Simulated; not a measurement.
Single-point calculation, with input and output: ScF$_{3}$

The run: single-point calculation of ScF$_{3}$ (R32, 4 atoms in the cell). Method and program: DFT PBE, scalar-relativistic, plane waves, PAW, no spin polarisation.

The structure derives from a Materials Project entry.

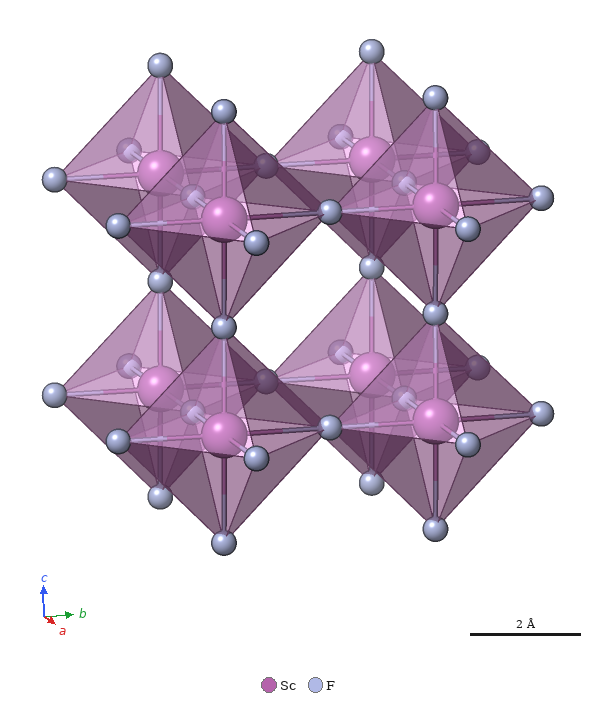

**Figure 1.** The input geometry (polyhedral view of the cell of the calculation, seen slightly off an axis; polyhedra are completed across the faces of the cell).

## The input
```yaml
crystal:
  lattice:
    - [2.8568377683, 1.6493960546, 2.3311475933]
    - [-2.8568377683, 1.6493960546, 2.3311475933]
    - [0.0, -3.2987921091, 2.3311475933]
  atoms:
    - { symbol: Sc, position: [0.0, 0.0, 0.0] }
    - { symbol: F, position: [0.5, 0.00193025, 0.99806975] }
    - { symbol: F, position: [0.00193025, 0.99806975, 0.5] }
    - { symbol: F, position: [0.99806975, 0.5, 0.00193025] }
basis:
  ecutwfc: 420
kpoints:
  mp_grid: { grid: [6, 6, 6] }
hamiltonian:
  xc: pbe
scf:
  occupations: { method: gaussian, width: 0.1 }
output:
  forces: true
  stress: true
  eigenvalues: true
```

Run as:
```bash
dft run input.yaml --threads 8 --pin off --max-ram 14336MiB --backend cpu --events-out ev --progress --plain --runs-dir out
```

## Log
```
Engine: dft, x86_64-unknown-linux-gnu
Pseudopotentials: kind: paw
Pseudopotential: Sc, paw, valence charge 11, recommended cutoff 420 eV (normal), Sc.paw
Pseudopotential: F, paw, valence charge 7, recommended cutoff 420 eV (normal), F.paw
Functional definition: PBE
  parameter kappa = 0.804
  parameter beta = 0.06672455060314922
  exchange = pbe_x(kappa = kappa, mu = beta*pi^2/3)
  correlation = pbe_c(beta = beta)
Crystal: 4 atoms, lattice volume = 65.907 Å³
Basis set: ecut = 420 eV, 1309 PW (Γ), exchange–correlation on 54×54×54 points (8 copies of the dense FFT grid, shifted against one another)
Bands: 20, of which v1, the nominal top of the filled ones, is band 16 counted from 1 (15 counted from 0)
Symmetry: 6 space group operations
Space group: R32 (ITA 155), of the structure as read, at distance tolerance 4.0e-5 Å
k-points: 32 of 216 (time reversal used)
Non-local potential: Sc, projectors of the file, l = 0: 3, l = 1: 2, l = 2: 3, l = 3: 1
Non-local potential: F, projectors of the file, l = 0: 2, l = 1: 2, l = 2: 1
PAW form: soft (Blöchl's): semilocal exchange-correlation on the pseudo side does not see the compensation charge
PAW one-centre angular grid: Sc, 590 points (default); XC on 64 Gauss nodes
PAW one-centre angular grid: F, 110 points (default); XC on 64 Gauss nodes
Initial density: superposition of atomic densities (neutral atoms: chi_scale 0, normalization atom), corrected by the library's trained network
Initial wavefunctions: pseudopotential atomic-orbital guess
Functional: x = pbe(κ = 0.804, μ = 0.2195149727645171), c = pbe(β = 0.06672455060314922)
SCF iter   1: F=—  HF=-4568.456621 eV  |F-HF|=—  |Δ(HF+E_count)|=         —  Δρ=5.08e-4  dr2=4.30e-5  ethr=1.77e-3  ⟨swp⟩=5.2  Hψ=2719  notcnv=0
preconditioner: auto → Resta (q_TF=auto, 2.419 Å⁻¹)  ε∞=3.1  [insulator: Δε(μ)=6.235 eV  Ē_g=17.110 eV  σ=0.100 eV  W_gap=1.00  n_scr=18 (ndim 8)  ℏωp=25.1 eV  f_vac=0.299  D(μ)=0.00/eV (n_scr^D=0)  ε∞_Penn≈3.1]
SCF iter   2: F=—  HF=-4568.456820 eV  |F-HF|=—  |Δ(HF+E_count)|=   1.99e-4  Δρ=3.18e-4  dr2=2.53e-5  ethr=1.34e-7  ⟨swp⟩=2.6  Hψ=1504  notcnv=0
SCF iter   3: F=—  HF=-4568.456914 eV  |F-HF|=—  |Δ(HF+E_count)|=   9.39e-5  Δρ=1.28e-4  dr2=8.42e-6  ethr=7.90e-8  ⟨swp⟩=2.1  Hψ=950  notcnv=0
SCF iter   4: F=—  HF=-4568.456928 eV  |F-HF|=—  |Δ(HF+E_count)|=   1.41e-5  Δρ=4.66e-5  dr2=6.49e-7  ethr=2.63e-8  ⟨swp⟩=2.1  Hψ=969  notcnv=0
SCF iter   5: F=—  HF=-4568.456928 eV  |F-HF|=—  |Δ(HF+E_count)|=   4.68e-7  Δρ=1.93e-5  dr2=1.23e-7  ethr=2.03e-9  ⟨swp⟩=2.3  Hψ=854  notcnv=0
SCF iter   6: F=-4568.456928 eV  HF=-4568.456928 eV  |F-HF|=4.19e-9  |Δ(HF+E_count)|=   5.59e-8  Δρ=2.08e-6  dr2=1.94e-9  ethr=3.13e-10  ⟨swp⟩=4.1  Hψ=2058  notcnv=0
SCF 1 converged in 6 iterations: F = -4568.456928 eV  dr2 = 1.94e-9
  greatest PAW one-centre occupation: 0.998 electrons in one spin orbital (limit 2), on the Sc atom at site 0 (counted from 0), in its partial waves of l = 0
SCF converged after 6 iterations
Free energy (F): -4568.456928 eV
Harris-Foulkes:  -4568.456928 eV  (|F-HF|=4.19e-9)
Internal energy: -4568.456928 eV  (E = F + TS)
E sigma→0 (E₀):  -4568.456928 eV
Fermi energy:    2.745796 eV
--- Per-component energies (eV) ---
  E_band       = -394.593445
  E_kinetic    = 881.781831
  E_local      = -3389.765998  (includes V_loc(G=0)·N_el)
  E_nonlocal   = 296.854260
  E_hartree    = 1282.676818
  E_xc         = -345.118390
  E_vxc        = -437.690529  (∫ρ·V_xc dr)
  E_paw        = -1555.250209  (= ΣΔE_a)
  E_vpaw       = -311.131870  (= ΣTr[D̂ρ^β])
  E_aug_tail   = 0.006336  (compensation charges beyond the density's cutoff)
  E_ewald      = -1739.641575
  E_smearing   = -0.000000  (= −TS)
  E_closure    = -0.000000  (closes the sum)
  Σ components = -4568.456928   (vs F -4568.456928, Δ=0.00e0)
--- Forces (eV/Å), atoms counted from 1 ---
  atom   1  Sc     0.00000000     0.00000000    -0.00000000
  atom   2  F      0.00626561    -0.01085236     0.00000000
  atom   3  F     -0.01253122     0.00000000     0.00000000
  atom   4  F      0.00626561     0.01085236    -0.00000000
  max |Σ_I F_I| component: 2.60e-18 eV/Å
--- Stress (GPa, compression-positive) ---
        1.622004      -0.000000       0.000000
       -0.000000       1.622004       0.000000
        0.000000       0.000000       1.650048
  P = ⅓ Tr σ = 1.6314 GPa (16.314 kbar)
--- Band table (eV; the first three rows and the last of 32) ---
  k-point 0: bands = ["-46.4361", "-25.0829", "-25.0828", "-25.0828", "-20.3862", "-20.1287", "-20.1287", "-2.0822", "-2.0822", "-2.0808", "-0.9307", "-0.9291", "-0.9291", "-0.8952", "-0.8952", "-0.8930", "5.8639", "5.8647", "5.8647", "7.4196"]
  k-point 1: bands = ["-46.4351", "-25.1883", "-25.0819", "-25.0818", "-20.3333", "-20.1275", "-19.9765", "-2.3574", "-2.0505", "-2.0496", "-1.1542", "-1.0432", "-1.0426", "-0.9575", "-0.9054", "-0.9031", "5.8733", "6.0739", "6.0742", "7.4261"]
  k-point 2: bands = ["-46.4331", "-25.3807", "-25.0800", "-25.0799", "-20.3016", "-20.1251", "-19.6085", "-3.0165", "-1.9606", "-1.9596", "-1.4575", "-1.3072", "-1.3066", "-1.0150", "-0.9023", "-0.8999", "5.8913", "6.4908", "6.4908", "7.4385"]
  k-point 31: bands = ["-46.4240", "-25.4599", "-25.4599", "-25.4595", "-19.4096", "-19.4096", "-19.4094", "-3.4151", "-3.3028", "-3.3028", "-2.5295", "-2.5295", "-2.5286", "-0.3745", "-0.3742", "-0.3742", "7.3689", "7.3695", "7.3695", "10.1477"]
```

## Results in brief

| quantity | value |
| --- | --- |
| outcome | converged |
| space group (tolerance 0.01 Å) | R32 (155) |
| electrons treated | 32 |
| free energy | −4568.4569 eV |
| Fermi energy | 2.746 eV |
| gap on the k-point mesh | 6.24 eV |
| pressure | 1.63 GPa |
| largest force (length of the vector) | 0.013 eV/Å |
| hardware | 8 threads of Intel Xeon @ 2.70GHz, 189 GiB of memory available, shared host |
| wall time | 0.97 s (CPU time 4.4 s) |
| peak memory | 0.45 GiB |
